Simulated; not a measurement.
# Geometry relaxation, with input and output: Th$_{2}$CrN$_{3}$ (part 1 of 3)

Th$_{2}$CrN$_{3}$ (Immm, 6 atoms in the cell), computed with DFT PBE, scalar-relativistic, plane waves, PAW, spin-polarised.

The structure derives from a Materials Project entry. Figures and captions count atoms from 1; the log counts them from 0 in places.

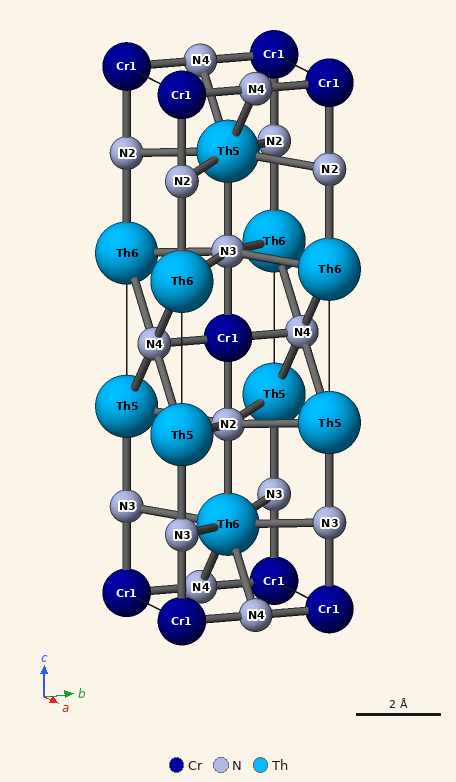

*The structure as given in the input (ball-and-stick view of the cell 2 times as large as that of the calculation, set on its symmetry axes, seen slightly off an axis; atoms are numbered from 1 in the order of the input).*

## Key numbers

```json
{"quantity": "outcome", "value": "converged"}
{"quantity": "space group (tolerance 0.01 Å)", "value": "Immm (71)"}
{"quantity": "electrons treated", "value": "53"}
{"quantity": "free energy", "value": "−31005.0879 eV"}
{"quantity": "Fermi energy", "value": "16.708 eV"}
{"quantity": "gap on the k-point mesh", "value": "none (metallic)"}
{"quantity": "net moment of the cell", "value": "2.07 μB"}
{"quantity": "integrated absolute moment", "value": "2.30 μB"}
{"quantity": "pressure", "value": "0.63 GPa"}
{"quantity": "final volume", "value": "87.07 Å³"}
{"quantity": "largest force (length of the vector) at the end", "value": "0.006 eV/Å"}
{"quantity": "final cell", "value": "a = 6.932 Å, b = 6.932 Å, c = 6.932 Å, α = 150.26°, β = 148.10°, γ = 44.17°"}
{"quantity": "hardware", "value": "8 threads of Arm Neoverse V2, 24 GiB of memory available, shared host"}
{"quantity": "wall time", "value": "44 s (CPU time 5.6 min)"}
{"quantity": "peak memory", "value": "1.1 GiB"}
```

## Remarks

Spin–orbit coupling is left out, which matters for Th.

## Input
```yaml
crystal:
  lattice:
    - [-1.7795964105, 1.9008536141, 6.4349339781]
    - [1.7795964105, -1.9008536141, 6.4349339781]
    - [1.7795964105, 1.9008536141, -6.4349339781]
  atoms:
    - { symbol: Cr, position: [0.0, 0.0, 0.0], spin: 1.71 }
    - { symbol: "N", position: [0.8356194236, 0.8356194236, 0.0] }
    - { symbol: "N", position: [0.1643805764, 0.1643805764, 0.0] }
    - { symbol: "N", position: [0.5, 0.0, 0.5] }
    - { symbol: Th, position: [0.3543489195, 0.3543489195, 0.0] }
    - { symbol: Th, position: [0.6456510805, 0.6456510805, 0.0] }
basis:
  ecutwfc: 420
  ecutrho_ratio: 4
kpoints:
  mp_grid: { grid: [10, 10, 10] }
hamiltonian:
  xc: pbe
scf:
  occupations: { method: gaussian, width: 0.05 }
  lower_state_search: "off"
output:
  forces: true
  stress: true
  eigenvalues: true
  populations: true
magnetization:
  spin_polarized: true
relax:
  f_tol: 0.01
  max_steps: 40
  cell: { stress_tol: 0.1, fix: [volume] }
checkpoint:
  read: start.run
  write: ck
  compress: false
  write_wavefunctions: false
  write_every: 100000
```

Run as:
```bash
dft run input.yaml --threads 8 --pin off --max-ram 12288MiB --backend cpu --events-out ev --progress --plain --runs-dir out
```

## The program's output
```
Warning: checkpoint.read: spin seed differs: saved 73e685b0f97c…, current b843bf744958…; the loaded state replaces the seed-built initial guess (but the starting_ns of a DFT+U solve that opens without the state's occupation matrices), so the run may converge into the producing seed's basin, or, where the symmetry group that follows from this deck's starting moments and starting_ns does not hold the saved magnetisation, lose that magnetisation at its first build. Where atoms have moved since the state was saved, this difference can also decide whether moments are moved with them. A self-consistent run of this deck without the state starts from its starting moments and, under a DFT+U term, its starting_ns
basis.fft_grid_basis auto: the FFT boxes are laid along the combinations [[1, 0, 1], [0, 1, 1], [0, 0, 1]] of the cell's own vectors, 3.802, 3.559 and 6.942 Å long. The dense box has 27×24×48 points. Along the cell's own vectors, as sized, it would have 48×48×48, 3.56 times as many. Of the 8 symmetry operations that the crystal satisfies within crystal.symmetry.tolerance (time reversal apart; of a slab, those that keep its plane) the dense box along the cell's own vectors carries 8, and the one as laid loses 6 of those. basis.fft_grid_basis: typed keeps the cell's own vectors: state it where this run's energies or levels are differenced outside the engine with another run's, or held beside a run that keeps those vectors.
Th: projections on atomic orbitals take those of the free atom [Xe 4f14 5d10] 5f0 6s2 6p6 6d2 7s2, of charge +0.00 (hamiltonian.pseudopotentials.projection_atoms); the dataset's partial waves leave at most 9.8e-5 of an orbital's norm unspanned inside its sphere
Engine: dft, aarch64-unknown-linux-gnu
Pseudopotentials: kind: paw
Pseudopotential: Cr, paw, valence charge 14, recommended cutoff 420 eV (normal), Cr.paw
Pseudopotential: N, paw, valence charge 5, recommended cutoff 420 eV (normal), N.paw
Pseudopotential: Th, paw, valence charge 12, recommended cutoff 420 eV (normal), Th.paw
Functional definition: PBE
  parameter kappa = 0.804
  parameter beta = 0.06672455060314922
  exchange = pbe_x(kappa = kappa, mu = beta*pi^2/3)
  correlation = pbe_c(beta = beta)
Crystal: 6 atoms, lattice volume = 87.071 Å³
Basis set: ecut = 420 eV, 1707 PW (Γ), FFT grids on a1+a3, a2+a3, a3, exchange–correlation on 54×48×96 points (8 copies of the dense FFT grid, shifted against one another)
Bands: 34, of which v1, the nominal top of the filled ones, is band 27 counted from 1 (26 counted from 0)
Symmetry: 8 space group operations
Space group: Immm (ITA 71), of the structure as read, at distance tolerance 4.4e-5 Å
Magnetic group: BNS 71.533 (UNI 631), of the structure as read, at distance tolerance 4.4e-5 Å
k-points: 171 of 1000
Non-local potential: Cr, projectors of the file, l = 0: 3, l = 1: 2, l = 2: 3, l = 3: 1
Non-local potential: N, projectors of the file, l = 0: 2, l = 1: 2, l = 2: 1
Non-local potential: Th, projectors of the file, l = 0: 3, l = 1: 2, l = 2: 2, l = 3: 3
PAW form: soft (Blöchl's): semilocal exchange-correlation on the pseudo side does not see the compensation charge
PAW one-centre angular grid: Cr, 590 points (default); XC on 64 Gauss nodes
PAW one-centre angular grid: N, 110 points (default); XC on 64 Gauss nodes
PAW one-centre angular grid: Th, 590 points (default); XC on 64 Gauss nodes
Initial density: read from a saved state, or passed on in memory by an earlier SCF of this step, an earlier step, the calling program or the single point that the run made first
Starting moments: Σ|m| = 1.71 μB on 1 of 6 sites; this step starts from the density that it was given
Initial wavefunctions: pseudopotential atomic-orbital guess
Functional: x = pbe(κ = 0.804, μ = 0.2195149727645171), c = pbe(β = 0.06672455060314922)
iter 1 solved again at ethr=8.43e-6 eV; its pass at ethr=3.10e-3 eV (dr2=4.47e-3 eV) is discarded
SCF iter   1: F=—  HF=-31005.087026 eV  |F-HF|=—  |Δ(HF+E_count)|=         —  Δρ=1.89e-3 (↑1.89e-3 ↓5.75e-4)  dr2=3.46e-3  dr2_m=4.81e-4  M=2.017 μB ∫|m|=2.255 μB  β_m=0.30  ethr=8.43e-6  ⟨swp⟩=2.9  Hψ=69730  notcnv=0
preconditioner: auto → Kerker (q_TF=auto, 2.512 Å⁻¹)  [metal: Δε(μ)=0.004 eV  Ē_g=10.718 eV  σ=0.050 eV  W_gap=0.04  n_scr=24 (ndim 8)  ℏωp=25.5 eV  f_vac=0.000  D(μ)=2.66/eV (n_scr^D=20)]
spin=Collinear: Kerker preconditioning applied to the charge; magnetization (m = ρ↑ − ρ↓) channel mixes plain (no charge-response kernel on spin).
SCF iter   2: F=—  HF=-31005.086796 eV  |F-HF|=—  |Δ(HF+E_count)|=   2.29e-4  Δρ=1.35e-3 (↑1.35e-3 ↓3.22e-4)  dr2=1.24e-3  dr2_m=3.11e-4  M=2.018 μB ∫|m|=2.256 μB  β_m=0.50  ethr=6.52e-6  ⟨swp⟩=1.7  Hψ=11902  notcnv=0
SCF iter   3: F=—  HF=-31005.087008 eV  |F-HF|=—  |Δ(HF+E_count)|=   2.11e-4  Δρ=1.19e-3 (↑1.19e-3 ↓4.09e-4)  dr2=3.07e-3  dr2_m=1.84e-4  M=2.027 μB ∫|m|=2.264 μB  β_m=0.45  ethr=2.33e-6  ⟨swp⟩=2.0  Hψ=21474  notcnv=0
SCF iter   4: F=—  HF=-31005.086899 eV  |F-HF|=—  |Δ(HF+E_count)|=   1.09e-4  Δρ=3.03e-4 (↑3.03e-4 ↓2.48e-4)  dr2=1.06e-4  dr2_m=5.18e-5  M=2.029 μB ∫|m|=2.264 μB  β_m=0.73  ethr=2.33e-6  ⟨swp⟩=2.0  Hψ=14195  notcnv=0
SCF iter   5: F=—  HF=-31005.086949 eV  |F-HF|=—  |Δ(HF+E_count)|=   5.08e-5  Δρ=1.49e-4 (↑8.97e-5 ↓1.49e-4)  dr2=1.40e-5  dr2_m=7.74e-6  M=2.034 μB ∫|m|=2.270 μB  β_m=0.86  ethr=1.99e-7  ⟨swp⟩=2.0  Hψ=20729  notcnv=0
SCF iter   6: F=—  HF=-31005.086958 eV  |F-HF|=—  |Δ(HF+E_count)|=   8.27e-6  Δρ=1.17e-4 (↑1.17e-4 ↓3.80e-5)  dr2=1.36e-5  dr2_m=3.20e-6  M=2.037 μB ∫|m|=2.274 μB  β_m=0.93  ethr=2.65e-8  ⟨swp⟩=2.0  Hψ=20058  notcnv=0
SCF iter   7: F=—  HF=-31005.086958 eV  |F-HF|=—  |Δ(HF+E_count)|=   1.03e-7  Δρ=6.68e-5 (↑6.68e-5 ↓2.36e-5)  dr2=6.11e-6  dr2_m=7.03e-7  M=2.038 μB ∫|m|=2.276 μB  β_m=0.97  ethr=2.56e-8  ⟨swp⟩=2.0  Hψ=16067  notcnv=0
SCF iter   8: F=—  HF=-31005.086957 eV  |F-HF|=—  |Δ(HF+E_count)|=   4.76e-7  Δρ=1.18e-5 (↑1.18e-5 ↓9.30e-6)  dr2=5.96e-7  dr2_m=3.78e-9  M=2.038 μB ∫|m|=2.276 μB  β_m=0.98  ethr=1.15e-8  ⟨swp⟩=2.1  Hψ=15558  notcnv=0
SCF iter   9: F=—  HF=-31005.086957 eV  |F-HF|=—  |Δ(HF+E_count)|=   2.50e-8  Δρ=7.92e-6 (↑7.92e-6 ↓5.02e-6)  dr2=2.05e-7  dr2_m=2.07e-9  M=2.039 μB ∫|m|=2.276 μB  β_m=0.83  ethr=1.12e-9  ⟨swp⟩=1.2  Hψ=11694  notcnv=0
SCF iter  10: F=-31005.086957 eV  HF=-31005.086957 eV  |F-HF|=3.93e-10  |Δ(HF+E_count)|=   1.92e-8  Δρ=5.86e-7 (↑4.24e-7 ↓5.86e-7)  dr2=1.09e-9  dr2_m=4.64e-11  M=2.039 μB ∫|m|=2.276 μB  ethr=1.89e-10  ⟨swp⟩=5.5  Hψ=36893  notcnv=0
SCF 1 converged in 10 iterations: F = -31005.086957 eV  dr2 = 1.09e-9
  greatest PAW one-centre occupation: 1.000 electrons in one spin orbital (limit 2), on the Cr atom at site 0 (counted from 0), in its partial waves of l = 0
relax step   1: F+E_penalty+E_count = -31005.08695728 eV  Δ(F+E_penalty+E_count) = +0.000e0 eV  max|allowed force component| = 9.419e-2 eV/Å  Δτ_max = 0.0000 Å  P = +0.625 GPa  Ω = 87.071 Å³  fix = [volume]  reactions: volume +0.625 GPa  (10 SCF iters, dr2 threshold 1.00e-7 eV, accepted)
Initial density: handed on by an earlier stage of this run
Initial wavefunctions: those handed on with the density
iter 1 solved again at ethr=2.22e-4 eV; its pass at ethr=3.10e-3 eV (dr2=1.18e-1 eV) is discarded
SCF iter   1: F=—  HF=-31005.089488 eV  |F-HF|=—  |Δ(HF+E_count)|=         —  Δρ=3.52e-3 (↑3.48e-3 ↓3.52e-3)  dr2=1.16e-1  dr2_m=5.59e-4  M=2.053 μB ∫|m|=2.284 μB  β_m=0.30  ethr=2.22e-4  ⟨swp⟩=1.1  Hψ=68311  notcnv=0
preconditioner: auto → Kerker (q_TF=auto, 2.512 Å⁻¹)  [metal: Δε(μ)=0.009 eV  Ē_g=10.717 eV  σ=0.050 eV  W_gap=0.10  n_scr=24 (ndim 8)  ℏωp=25.5 eV  f_vac=0.000  D(μ)=2.23/eV (n_scr^D=12)]
spin=Collinear: Kerker preconditioning applied to the charge; magnetization (m = ρ↑ − ρ↓) channel mixes plain (no charge-response kernel on spin).
SCF iter   2: F=—  HF=-31005.082752 eV  |F-HF|=—  |Δ(HF+E_count)|=   6.74e-3  Δρ=2.57e-3 (↑2.57e-3 ↓1.46e-3)  dr2=2.42e-2  dr2_m=7.66e-4  M=2.037 μB ∫|m|=2.266 μB  β_m=0.29  ethr=2.19e-4  ⟨swp⟩=2.3  Hψ=15099  notcnv=0
SCF iter   3: F=—  HF=-31005.080664 eV  |F-HF|=—  |Δ(HF+E_count)|=   2.09e-3  Δρ=1.38e-3 (↑9.51e-4 ↓1.38e-3)  dr2=2.05e-2  dr2_m=2.71e-4  M=2.037 μB ∫|m|=2.267 μB  β_m=0.36  ethr=4.57e-5  ⟨swp⟩=2.0  Hψ=15724  notcnv=0
SCF iter   4: F=—  HF=-31005.078059 eV  |F-HF|=—  |Δ(HF+E_count)|=   2.60e-3  Δρ=7.49e-4 (↑7.49e-4 ↓5.00e-4)  dr2=2.31e-3  dr2_m=1.10e-4  M=2.026 μB ∫|m|=2.255 μB  β_m=0.52  ethr=3.86e-5  ⟨swp⟩=1.6  Hψ=14452  notcnv=0
SCF iter   5: F=—  HF=-31005.077468 eV  |F-HF|=—  |Δ(HF+E_count)|=   5.90e-4  Δρ=2.60e-4 (↑2.60e-4 ↓1.95e-4)  dr2=1.51e-4  dr2_m=7.66e-6  M=2.022 μB ∫|m|=2.249 μB  β_m=0.75  ethr=4.36e-6  ⟨swp⟩=2.0  Hψ=17480  notcnv=0  defer=1
SCF iter   6: F=—  HF=-31005.077459 eV  |F-HF|=—  |Δ(HF+E_count)|=   9.78e-6  Δρ=7.86e-5 (↑7.86e-5 ↓7.44e-5)  dr2=1.94e-5  dr2_m=7.20e-7  M=2.021 μB ∫|m|=2.247 μB  β_m=0.84  ethr=2.85e-7  ⟨swp⟩=2.3  Hψ=16164  notcnv=0  defer=1
SCF iter   7: F=—  HF=-31005.077460 eV  |F-HF|=—  |Δ(HF+E_count)|=   1.91e-6  Δρ=6.62e-5 (↑6.62e-5 ↓3.27e-5)  dr2=9.91e-6  dr2_m=3.85e-7  M=2.021 μB ∫|m|=2.247 μB  β_m=0.83  ethr=3.66e-8  ⟨swp⟩=2.0  Hψ=15871  notcnv=0  defer=1
SCF iter   8: F=—  HF=-31005.077460 eV  |F-HF|=—  |Δ(HF+E_count)|=   3.79e-7  Δρ=2.08e-5 (↑2.08e-5 ↓1.61e-5)  dr2=8.85e-7  dr2_m=9.00e-8  M=2.021 μB ∫|m|=2.247 μB  β_m=0.79  ethr=1.87e-8  ⟨swp⟩=2.0  Hψ=14336  notcnv=0  defer=1
iter 9 did not close the SCF: its close was put off until two iterations running show no level that it waits for move by more than its bar (scf_convergence_deferred on its scf_iter line)
SCF iter   9: F=-31005.077460 eV  HF=-31005.077460 eV  |F-HF|=1.15e-7  |Δ(HF+E_count)|=   3.15e-9  Δρ=1.21e-5 (↑3.57e-6 ↓1.21e-5)  dr2=1.73e-7  dr2_m=2.91e-8  M=2.022 μB ∫|m|=2.247 μB  β_m=0.89  ethr=1.05e-9  ⟨swp⟩=7.8  Hψ=48686  notcnv=0
iter 10 did not close the SCF: its close was put off until two iterations running show no level that it waits for move by more than its bar (scf_convergence_deferred on its scf_iter line)
SCF iter  10: F=-31005.077460 eV  HF=-31005.077460 eV  |F-HF|=9.77e-8  |Δ(HF+E_count)|=   3.46e-8  Δρ=9.42e-6 (↑9.42e-6 ↓1.70e-6)  dr2=1.07e-7  dr2_m=1.92e-8  M=2.022 μB ∫|m|=2.247 μB  β_m=0.95  ethr=3.26e-10  ⟨swp⟩=2.0  Hψ=35434  notcnv=0
SCF iter  11: F=-31005.077460 eV  HF=-31005.077460 eV  |F-HF|=9.41e-8  |Δ(HF+E_count)|=   6.38e-9  Δρ=7.01e-6 (↑7.01e-6 ↓1.81e-6)  dr2=9.71e-8  dr2_m=6.07e-9  M=2.022 μB ∫|m|=2.248 μB  ethr=2.02e-10  ⟨swp⟩=1.6  Hψ=25588  notcnv=0
SCF 2 converged in 11 iterations: F = -31005.077460 eV  dr2 = 9.71e-8
relax step   2: F+E_penalty+E_count = -31005.07746002 eV  Δ(F+E_penalty+E_count) = +9.497e-3 eV  max|allowed force component| = 4.125e-1 eV/Å  Δτ_max = 0.0255 Å  P = +0.708 GPa  Ω = 87.071 Å³  energy of the carried Pulay correction = -1.458e-16 eV  fix = [volume]  (11 SCF iters, dr2 threshold 5.54e-7 eV, rejected (line search))
iter 1 solved again at ethr=1.89e-4 eV; its pass at ethr=3.10e-3 eV (dr2=1.00e-1 eV) is discarded
```
